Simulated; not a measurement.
# Sr2CrSbO6: orbital moments and g values

Wanted: g, the zero-field splitting and the hyperfine couplings of Sr2CrSbO6.

Method: DFT, PBE+U, plane-wave PAW, PAW set soft_2, collinear spin, scalar-relativistic.

### Step 1. The structure

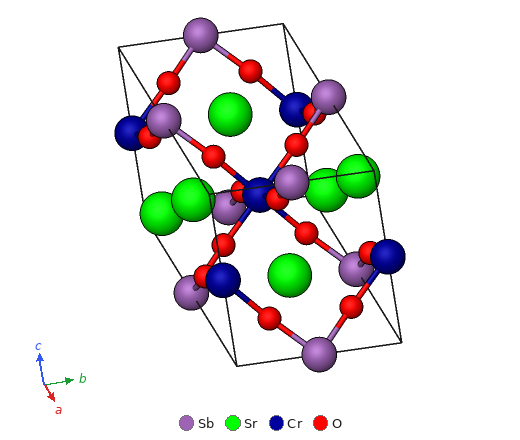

The cell as given, slightly off an axis (antimony purple, strontium green, chromium blue, oxygen red). This picture shows the conventional cell, with its axes. Some periodic images of atoms are drawn too.

The structure is a relaxed one from the Materials Project, so its cell can be off by a few per cent.

The primitive cell that is run holds one Cr ion, whose images are parallel to it.

### Step 2. The main run

One collinear run gives the spin density, also at the nuclei; a second pass then couples the two spin channels by spin-orbit coupling for several directions of the moment, which gives orbital moments and direction energies. U = 3.5 eV on Cr is meant to offset the tendency of semilocal functionals to spread the spin.

input.yaml reads:

```yaml
crystal:
  lattice:
    - [4.8909456951, -2.8207720009, 0.0]
    - [4.8909456951, 2.8207720009, 0.0]
    - [-3.3125517797, 0.0, 4.6312158601]
  atoms:
    - { symbol: Sb, position: [0.5, 0.5, 0.0] }
    - { symbol: Sr, position: [0.74963, 0.74963, 0.753688] }
    - { symbol: Sr, position: [0.25037, 0.25037, 0.246312] }
    - { symbol: Cr, position: [0.0, 0.0, 0.5], spin: 3.0 }
    - { symbol: O, position: [0.219851, 0.716828, 0.216144] }
    - { symbol: O, position: [0.716828, 0.219851, 0.216144] }
    - { symbol: O, position: [0.780149, 0.283172, 0.783856] }
    - { symbol: O, position: [0.283172, 0.780149, 0.783856] }
    - { symbol: O, position: [0.2518095, 0.2518095, 0.69309] }
    - { symbol: O, position: [0.7481905, 0.7481905, 0.30691] }
magnetization:
  spin_polarized: true
kpoints:
  mp_grid: { grid: [4, 4, 4] }
scf:
  lower_state_search: "off"
  occupations: { method: fermi_dirac, width: 0.01 }
hamiltonian:
  xc: pbe
  hubbard: [{ species: Cr, l: d, u_eff: 3.5 }]
output:
  efg:
    contact_densities: true
    quadrupole_moments_barn: { Sb: -0.543, Sr: 0.305, Cr: -0.15, O: -0.02558 }
  forces: true
  eigenstates:
    nscf_kmesh: { grid: [4, 4, 4] }
    top_band: c65
    magnetocrystalline_anisotropy:
      directions:
# [... lines on directions and stored grids left out ...]
```

Run with:

```
dft run input.yaml --threads 2 --pin off --max-ram 5120MiB --backend cpu --events-out ev --progress --plain --runs-dir out
```

Numbers of over 12 decimals in the logs are rounded to 6 here.

What it wrote:

```text
[...]
Sr, Sb: output.efg is read without spin–orbit coupling, which moves field gradients at and beside such atoms by some per cent and up to a factor of two; PAW files take it under magnetization.noncollinear and magnetization.spin_orbit
Engine: dft, aarch64-unknown-linux-gnu
Pseudopotentials: kind: paw
Pseudopotential: Sb, paw, valence charge 15, recommended cutoff 420 eV (normal), Sb.paw
Pseudopotential: Sr, paw, valence charge 10, recommended cutoff 420 eV (normal), Sr.paw
Pseudopotential: Cr, paw, valence charge 14, recommended cutoff 420 eV (normal), Cr.paw
Pseudopotential: O, paw, valence charge 6, recommended cutoff 420 eV (normal), O.paw
Functional definition: PBE
  parameter kappa = 0.804
  parameter beta = 0.066725
  exchange = pbe_x(kappa = kappa, mu = beta*pi^2/3)
  correlation = pbe_c(beta = beta)
Crystal: 10 atoms, lattice volume = 127.787 Å³
Basis set: ecut = 420 eV, 2505 PW (Γ), exchange–correlation on 80×80×80 points (8 copies of the dense FFT grid, shifted against one another)
Bands: 54, of which v1, the nominal top of the filled ones, is band 43 counted from 1 (42 counted from 0)
Symmetry: 4 space group operations
Space group: C2/m (ITA 12), of the structure as read, at distance tolerance 5.0e-5 Å
Magnetic group: BNS 12.58 (UNI 65), of the structure as read, at distance tolerance 5.0e-5 Å
k-points: 24 of 64
Non-local potential: Sb, projectors of the file, l = 0: 2, l = 1: 2, l = 2: 2, l = 3: 2
Non-local potential: Sr, projectors of the file, l = 0: 3, l = 1: 2, l = 2: 2
Non-local potential: Cr, projectors of the file, l = 0: 3, l = 1: 2, l = 2: 3, l = 3: 1
Non-local potential: O, projectors of the file, l = 0: 2, l = 1: 2, l = 2: 1
PAW form: soft (Blöchl's): semilocal exchange-correlation on the pseudo side does not see the compensation charge
PAW one-centre angular grid: Sb, 590 points (default); XC on 64 Gauss nodes
PAW one-centre angular grid: Sr, 110 points (default); XC on 64 Gauss nodes
PAW one-centre angular grid: Cr, 590 points (default); XC on 64 Gauss nodes
PAW one-centre angular grid: O, 110 points (default); XC on 64 Gauss nodes
Initial density: superposition of atomic densities (chi_scale 0.1, normalization cell, long waves kept (reshape's long-wave potential 0.01 eV rms))
Starting moments: Σ|m| = 3 μB on 1 of 10 sites
Initial wavefunctions: pseudopotential atomic-orbital guess
Functional: x = pbe(κ = 0.804, μ = 0.219515), c = pbe(β = 0.066725)
SCF iter   1: F=—  HF=-20361.573597 eV  |F-HF|=—  |Δ(HF+E_count)|=         —  Δρ=3.80e-2 (↑3.80e-2 ↓3.79e-2)  dr2=6.66e0  dr2_m=5.25e-1  M=3.000 μB ∫|m|=3.486 μB  β_m=0.30  ethr=3.10e-3  ⟨swp⟩=8.1  Hψ=12160  notcnv=0  defer=4
preconditioner: auto → Resta (q_TF=auto, 2.549 Å⁻¹)  ε∞=4.0  [insulator: Δε(μ)=0.358 eV  Ē_g=16.182 eV  σ=0.010 eV  W_gap=1.00  n_scr=26 (ndim 8)  ℏωp=28.1 eV  f_vac=0.000  D(μ)=0.00/eV (n_scr^D=0)  ε∞_Penn≈4.0]
spin=Collinear: Resta preconditioning applied to the charge; magnetization (m = ρ↑ − ρ↓) channel mixes plain (no charge-response kernel on spin).
SCF iter   2: F=—  HF=-20361.111320 eV  |F-HF|=—  |Δ(HF+E_count)|=   4.62e-1  Δρ=2.88e-2 (↑2.88e-2 ↓2.73e-2)  dr2=3.62e0  dr2_m=2.91e-1  M=3.000 μB ∫|m|=3.459 μB  β_m=0.30  ethr=3.10e-3  ⟨swp⟩=2.5  Hψ=3376  notcnv=0  defer=284
SCF iter   3: F=—  HF=-20360.280918 eV  |F-HF|=—  |Δ(HF+E_count)|=   8.30e-1  Δρ=1.83e-2 (↑1.83e-2 ↓1.10e-2)  dr2=1.55e-1  dr2_m=2.06e-1  M=3.000 μB ∫|m|=3.484 μB  β_m=0.30  ethr=3.10e-3  ⟨swp⟩=4.2  Hψ=5201  notcnv=0  defer=293
Mixer restart at iter 3: flushing history
spin-set hold released at iteration 3 (the charge has settled, or the pull on large starting moments outlasts its swing): the magnetisation degrees of freedom join the quasi-Newton model from the next iteration; the mixer history was flushed
SCF iter   4: F=—  HF=-20360.439746 eV  |F-HF|=—  |Δ(HF+E_count)|=   1.59e-1  Δρ=9.27e-3 (↑9.27e-3 ↓8.96e-3)  dr2=7.47e-2  dr2_m=7.65e-2  M=3.000 μB ∫|m|=3.417 μB  β_m=0.53  ethr=1.83e-4  ⟨swp⟩=3.8  Hψ=5512  notcnv=0  defer=264
SCF iter   5: F=—  HF=-20360.643541 eV  |F-HF|=—  |Δ(HF+E_count)|=   2.04e-1  Δρ=4.99e-3 (↑4.99e-3 ↓2.95e-3)  dr2=2.81e-2  dr2_m=9.36e-3  M=3.000 μB ∫|m|=3.360 μB  β_m=0.57  ethr=8.79e-5  ⟨swp⟩=3.6  Hψ=5002  notcnv=0  defer=264
SCF iter   6: F=—  HF=-20360.671080 eV  |F-HF|=—  |Δ(HF+E_count)|=   2.75e-2  Δρ=1.61e-3 (↑1.61e-3 ↓1.12e-3)  dr2=2.30e-3  dr2_m=1.87e-3  M=3.000 μB ∫|m|=3.297 μB  β_m=0.79  ethr=3.31e-5  ⟨swp⟩=3.0  Hψ=5065  notcnv=0  defer=264
SCF iter   7: F=—  HF=-20360.673380 eV  |F-HF|=—  |Δ(HF+E_count)|=   2.30e-3  Δρ=5.07e-4 (↑5.07e-4 ↓4.21e-4)  dr2=2.58e-4  dr2_m=1.90e-4  M=3.000 μB ∫|m|=3.268 μB  β_m=0.82  ethr=2.70e-6  ⟨swp⟩=3.5  Hψ=4526  notcnv=0  defer=264
SCF iter   8: F=—  HF=-20360.673625 eV  |F-HF|=—  |Δ(HF+E_count)|=   2.45e-4  Δρ=2.37e-4 (↑2.37e-4 ↓1.25e-4)  dr2=9.63e-5  dr2_m=1.52e-5  M=3.000 μB ∫|m|=3.259 μB  β_m=0.80  ethr=3.03e-7  ⟨swp⟩=2.1  Hψ=4601  notcnv=0  defer=264
SCF iter   9: F=—  HF=-20360.673613 eV  |F-HF|=—  |Δ(HF+E_count)|=   1.22e-5  Δρ=1.13e-4 (↑1.13e-4 ↓7.75e-5)  dr2=2.68e-5  dr2_m=4.06e-6  M=3.000 μB ∫|m|=3.257 μB  β_m=0.84  ethr=1.13e-7  ⟨swp⟩=2.1  Hψ=3918  notcnv=0  defer=264
SCF iter  10: F=—  HF=-20360.673613 eV  |F-HF|=—  |Δ(HF+E_count)|=   3.17e-7  Δρ=4.96e-5 (↑4.96e-5 ↓4.10e-5)  dr2=6.68e-6  dr2_m=5.10e-7  M=3.000 μB ∫|m|=3.256 μB  β_m=0.76  ethr=3.16e-8  ⟨swp⟩=2.0  Hψ=3729  notcnv=0  defer=264
SCF iter  11: F=—  HF=-20360.673612 eV  |F-HF|=—  |Δ(HF+E_count)|=   5.02e-7  Δρ=1.78e-5 (↑1.78e-5 ↓6.34e-6)  dr2=3.16e-7  dr2_m=8.63e-8  M=3.000 μB ∫|m|=3.256 μB  β_m=0.88  ethr=7.86e-9  ⟨swp⟩=2.0  Hψ=3743  notcnv=0  defer=264
SCF iter  12: F=-20360.673613 eV  HF=-20360.673613 eV  |F-HF|=4.53e-8  |Δ(HF+E_count)|=   7.74e-7  Δρ=5.96e-6 (↑5.96e-6 ↓1.22e-6)  dr2=2.35e-8  dr2_m=9.79e-9  M=3.000 μB ∫|m|=3.255 μB  ethr=1.18e-10  ⟨swp⟩=19.3  Hψ=21911  notcnv=0
SCF 1 converged in 12 iterations: F = -20360.673613 eV  dr2 = 2.35e-8
  greatest PAW one-centre occupation: 1.000 electrons in one spin orbital (limit 2), on the Cr atom at site 3 (counted from 0), in its partial waves of l = 0
NSCF: frozen V_eff on 24 k-points
Magnetocrystalline anisotropy: 0 of 24 k-points coupled
Magnetocrystalline anisotropy: 24 of 24 k-points coupled
SCF converged after 12 iterations
Magnetization: 3.0000 μB (44.0000 up, 41.0000 down)
Absolute magnetization: 3.2635 μB (∫|ρ↑−ρ↓|, with the PAW one-centre terms)
Spin contamination: 0.0332 ħ² per cell (⟨S²⟩ above its minimum at these occupations)
Per-site moments (μB) at R_I (Å): [(-6.33765469652557e-5, 0.826189), (0.00178183, 1.046005), (0.00178183, 1.046005), (2.494125, 0.837793), (-0.00213898, 0.826984), (-0.00213898, 0.826984), (-0.00213898, 0.826984), (-0.00213898, 0.826984), (-0.00636669, 0.826189), (-0.00636669, 0.826189)]
Free energy (F): -20360.673613 eV
Harris-Foulkes:  -20360.673613 eV  (|F-HF|=4.53e-8)
Internal energy: -20360.673613 eV  (E = F + TS)
E sigma→0 (E₀):  -20360.673613 eV
Fermi energy:    10.489375 eV
[...]
--- Forces (eV/Å), atoms counted from 1 ---
  atom   1  Sb     0.00000000     0.00000000     0.00000000
  atom   2  Sr     0.00109771    -0.00000000    -0.00074333
  atom   3  Sr    -0.00109771     0.00000000     0.00074333
  atom   4  Cr     0.00000000     0.00000000     0.00000000
  atom   5  O     -0.07619562     0.09010809     0.03785457
  atom   6  O     -0.07619562    -0.09010809     0.03785457
  atom   7  O      0.07619562    -0.09010809    -0.03785457
  atom   8  O      0.07619562     0.09010809    -0.03785457
  atom   9  O     -0.03873645     0.00000000    -0.10589664
  atom  10  O      0.03873645     0.00000000     0.10589664
  max |Σ_I F_I| component: 2.08e-17 eV/Å
--- PAW observables at the nuclei: V_zz in 10²¹ V/m², potentials from the cell's mean, atoms counted from 1 ---
  atom   1  Sb V_zz =    +0.558245   η = 0.9468   by run symmetry: allowed   C_q = -7.3296 MHz
            electrostatic potential = -8409.087400 V   contact ρ = 1349940.630473 e/Å³   contact ρ_s (e/Å³): all electrons +1.471024, valence +1.437895
  atom   2  Sr V_zz =    -2.796459   η = 0.4910   by run symmetry: allowed   C_q = -20.6235 MHz
            electrostatic potential = -5512.850020 V   contact ρ = 401063.027403 e/Å³   contact ρ_s (e/Å³): all electrons +0.077210, valence +0.076834
  atom   3  Sr V_zz =    -2.796459   η = 0.4910   by run symmetry: allowed   C_q = -20.6235 MHz
            electrostatic potential = -5512.850020 V   contact ρ = 401063.027403 e/Å³   contact ρ_s (e/Å³): all electrons +0.077210, valence +0.076834
  atom   4  Cr V_zz =    -0.225617   η = 0.0807   by run symmetry: allowed   C_q = +0.8183 MHz
            electrostatic potential = -2858.999088 V   contact ρ = 76320.714482 e/Å³   contact ρ_s (e/Å³): all electrons -2.600115, valence +2.951792
[...]
atom   9  O  V_zz =   +10.724489   η = 0.0099   by run symmetry: allowed   C_q = -6.6333 MHz
            electrostatic potential = -626.721778 V   contact ρ = 2156.956712 e/Å³   contact ρ_s (e/Å³): all electrons -0.067157, valence -0.076521
  atom  10  O  V_zz =   +10.724489   η = 0.0099   by run symmetry: allowed   C_q = -6.6333 MHz
            electrostatic potential = -626.721778 V   contact ρ = 2156.956712 e/Å³   contact ρ_s (e/Å³): all electrons -0.067157, valence -0.076521
--- Band table (eV; the first three rows and the last of 48) ---
[...]
Occupation matrices written to <dir>
```

Wall time 2.1 min (2 threads of Arm Neoverse V1, shared host); peak memory 0.88 GiB.

The cell carries 3.00 μB, S = 3/2 on each ion. Cr (atom 4) has 6 O at 2.03 Å round it and 2.49 μB in its sphere.

From the anisotropy table, summed over the spheres:

| direction | energy (meV) | orbital moment (μB) | on atom 4 (μB) |
| --- | --- | --- | --- |
| [1 0 0] | 0.0000 | -0.0466 | -0.0489 |
| [0 1 0] | -0.0126 | -0.0467 | -0.0488 |
| [0 0 1] | 0.0041 | -0.0461 | -0.0482 |
| [1 1 0] | -0.0063 | -0.0467 | -0.0489 |
| [1 0 1] | -0.0035 | -0.0468 | -0.0491 |
| [0 1 1] | -0.0043 | -0.0464 | -0.0485 |
| [1 1 1] | -0.0065 | -0.0468 | -0.0490 |

With g(n) = 2.0023 + L(n)/S, L and S summed over the cell's ions (S = 3/2), fitted to a symmetric tensor and averaged over the point group, the principal values are:

| g | axis x | axis y | axis z |
| --- | --- | --- | --- |
| 1.9711 | 0.85 | 0.00 | 0.52 |
| 1.9712 | 0.00 | 1.00 | 0.00 |
| 1.9717 | -0.52 | 0.00 | 0.85 |

The direction energies per ion, fitted to a tensor and divided by S(S − 1/2), give D = +0.0872 cm⁻¹ (+2.61 GHz), E = +707 MHz.

Isotropic hyperfine couplings from the spin density at the nuclei:

| atom | nucleus | atoms with this value | A_iso (MHz) |
| --- | --- | --- | --- |
| 1 | ¹²¹Sb | 1 | 78.1 |
| 4 | ⁵³Cr | 1 | 32.5 |
| 5 | ¹⁷O | 6 | 2.0 |
| 2 | ⁸⁷Sr | 2 | -0.7 |

The ion's own value rests on core polarisation and comes out too small in this program at this level.

### Step 3. Levels and settings side by side

No level is known beforehand to be right for these quantities, so U, numerical settings and the positions are varied.

Times are on 2 threads of Arm Neoverse V1, shared host.

| run | mesh | time | moment (μB) | g₁ | g₂ | g₃ | D (MHz) | A_iso ⁵³Cr (MHz) | A_iso ¹²¹Sb (MHz) |
| --- | --- | --- | --- | --- | --- | --- | --- | --- | --- |
| PBE+U Cr 3.5 eV | 4×4×4 | 2.1 min | 3.00 | 1.9711 | 1.9712 | 1.9717 | 2613 | 32.5 | 78.1 |
| PBE | 4×4×4 | 2.1 min | 3.00 | 1.9686 | 1.9700 | 1.9704 | 4449 | 31.7 | 211.4 |
| PBE+U Cr 5 eV | 4×4×4 | 2.2 min | 3.00 | 1.9711 | 1.9711 | 1.9717 | 2526 | 32.6 | 62.9 |
| PBE+U Cr 3.5 eV, relaxed positions | 4×4×4 | 2.2 min | 3.00 | 1.9713 | 1.9713 | 1.9719 | 2787 | 32.4 | 91.4 |
| PBE+U Cr 3.5 eV, 50 % more empty bands | 4×4×4 | 2.3 min | 3.00 | 1.9711 | 1.9712 | 1.9718 | 2582 | 32.5 | 78.1 |

### Step 4. A poor choice and what it does

One setting is now spoilt on purpose, to see whether the program objects and how far the results move.

Changes to input.yaml since step 2:

```diff
@@ -23,2 +23,3 @@
   occupations: { method: fermi_dirac, width: 0.01 }
+  max_iter: 5
 hamiltonian:
```

What it wrote:

```text
[...]
Sr, Sb: output.efg is read without spin–orbit coupling, which moves field gradients at and beside such atoms by some per cent and up to a factor of two; PAW files take it under magnetization.noncollinear and magnetization.spin_orbit
[... 11 set-up lines as in the run before ...]
Crystal: 10 atoms, lattice volume = 127.787 Å³
Basis set: ecut = 420 eV, 2505 PW (Γ), exchange–correlation on 80×80×80 points (8 copies of the dense FFT grid, shifted against one another)
[...]
SCF iter   4: F=—  HF=-20360.439653 eV  |F-HF|=—  |Δ(HF+E_count)|=   1.56e-1  Δρ=9.23e-3 (↑9.23e-3 ↓8.95e-3)  dr2=7.37e-2  dr2_m=7.64e-2  M=3.000 μB ∫|m|=3.417 μB  β_m=0.53  ethr=1.88e-4  ⟨swp⟩=6.3  Hψ=17279  notcnv=0
SCF iter   5: F=—  HF=-20360.642507 eV  |F-HF|=—  |Δ(HF+E_count)|=   2.03e-1  Δρ=4.99e-3 (↑4.99e-3 ↓2.98e-3)  dr2=2.76e-2  dr2_m=9.49e-3  M=3.000 μB ∫|m|=3.359 μB  β_m=0.57  ethr=8.67e-5  ⟨swp⟩=7.1  Hψ=17611  notcnv=0
Occupation matrices written to <dir>
Error: did not converge after 5 iterations: onsite_residual = 3.30e-2 (threshold 1.00e-7), under the density mixer `msr1`, which `scf.mixing.algorithm: auto` chose by the deck's other keys (type `scf.mixing.algorithm: msr1` to keep it); raise `scf.max_iter`, which need not help a stalled SCF, or adjust the mixing (`scf.mixing`) or, under a smearing, its width (`scf.occupations.width`, in either direction: another width is another result); this SCF holds its density and magnetisation to the symmetry operations that it keeps, and cannot end on a state that breaks one of them: if the state sought breaks one, re-run with `crystal.symmetry.detect: [rest of the remark cut]
```

The job ended after 17 s (2 threads; peak memory 0.65 GiB).

The SCF did not converge, so its numbers describe nothing. The fault: the SCF is cut off. The fix: allow the SCF enough cycles.

### Step 5. Results

```json
{
  "spin": "S = 3/2 on Cr (as for Cr³⁺ d³), 6 O at 2.03 Å",
  "g": "1.9711, 1.9712, 1.9717",
  "D": "+0.0872 cm⁻¹ (+2.61 GHz)",
  "E": "+707 MHz",
  "A_iso on Sb, atom 1": "78.1 MHz (¹²¹Sb), unsettled: 62.9 to 211.4 over the runs",
  "A_iso on Cr, atom 4": "32.5 MHz (⁵³Cr)",
  "A_iso on O, atom 5": "2.0 MHz (¹⁷O), unsettled: -1.3 to 3.0 over the runs",
  "A_iso on Sr, atom 2": "-0.7 MHz (⁸⁷Sr)"
}
```

What this shows: As a paramagnet of local spins, Sr2CrSbO6 has S = 3/2 on each ion and g = 1.9711, 1.9712, 1.9717, with D = +0.0872 cm⁻¹ (+2.61 GHz) (PBE+U Cr 3.5 eV); the run puts the contact coupling on Cr at 32 MHz. The shift is negative: in a shell less than half full the orbital moment opposes the spin. The mean g shift is -0.033 at U = 0 eV, -0.031 at U = 3.5 eV and -0.031 at U = 5 eV. The run with 50 % more empty bands moves g by 0.0001. Over the levels the principal g values move by up to 0.0025. Over the levels whose D holds up it spans +0.0843 cm⁻¹ (+2.53 GHz) to +0.148 cm⁻¹ (+4.45 GHz); its main axis isn't the same at all levels. Relaxing the positions moves the mean g by +0.0002 and D from 2613 to 2787 MHz. Orbital moments are counted in the atomic spheres alone. The contact coupling of a d ion comes from core polarisation, which the runs underestimate, at times by more than half, by the functional and perhaps by the program's treatment of the core; the orbital part of the hyperfine coupling isn't included. Contact couplings are scalar-relativistic, without spin-orbit terms, which matters on the heavy nuclei. The parallel pattern is a device, not a claim about the crystal's order. In it the couplings also hold the fields sent by neighbouring ions, which cancel in part in other patterns, so they aren't those of a dilute ion. In a concentrated magnet the direction energies also hold anisotropic exchange, and the dipolar anisotropy, which can be as large as this, is left out, so the crystal's easy axis can differ.

[Logs are printed without paths, hosts, clocks, repeated set-up lines and the standing remarks that a program may print on its own settings, such as how far it seeks lower states.]

[Hosts, paths, dates, database ids (printed as entryN), source tags and the programs' standing remarks are cut or masked in the printed files.]

[A later check with an all-electron program, on Mn²⁺ in one crystal, gave about the same coupling, so for Mn the shortfall against experiment is probably not the program's treatment of the core; other ions were not checked so.]
